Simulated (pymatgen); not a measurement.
# Site occupancy in a powder pattern: W for Cr in CrB

CrB in the tetragonal space group I4₁/amd, a = 2.900 Å and c = 15.603 Å (computed by DFT). Kinematic patterns for Cu Kα₁ radiation (1.5406 Å), with 5 %, 30 % and 40 % of the Cr atoms replaced at random by W. Each pattern is scaled to its strongest line.

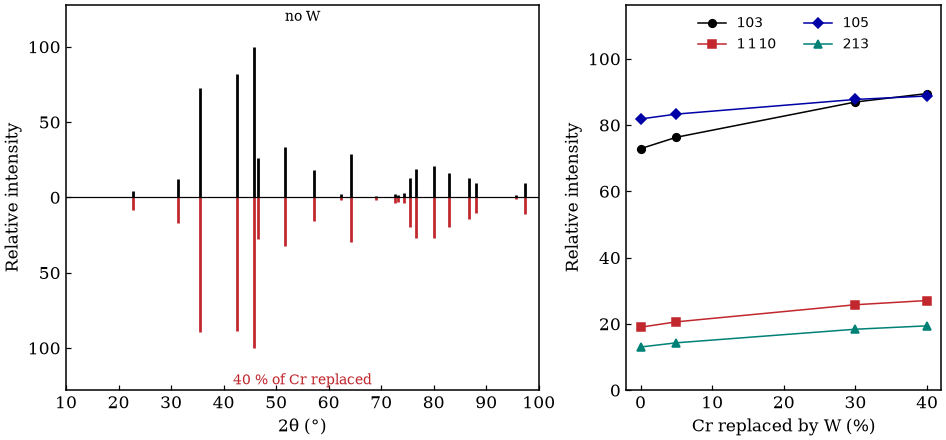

(103) at 35.41° changes most, from 73 % of the strongest line to 90 %. W has 74 electrons, Cr 24, so the site scatters X-rays more strongly, and lines in which it adds to or cancels the other atoms grow or fade. The cell was kept fixed, so the lines stay where they are; in a real solid solution the lattice constants would change too and shift them. The structure is taken as given: this run doesn't tell whether it is the form that the compound takes at room conditions.

What the underlying runs cost (pymatgen, X-ray powder pattern, CrB): 4 runs, 1 to 1.1 s each, on 1 thread of Intel Xeon 6975P-C (Granite Rapids), shared host.
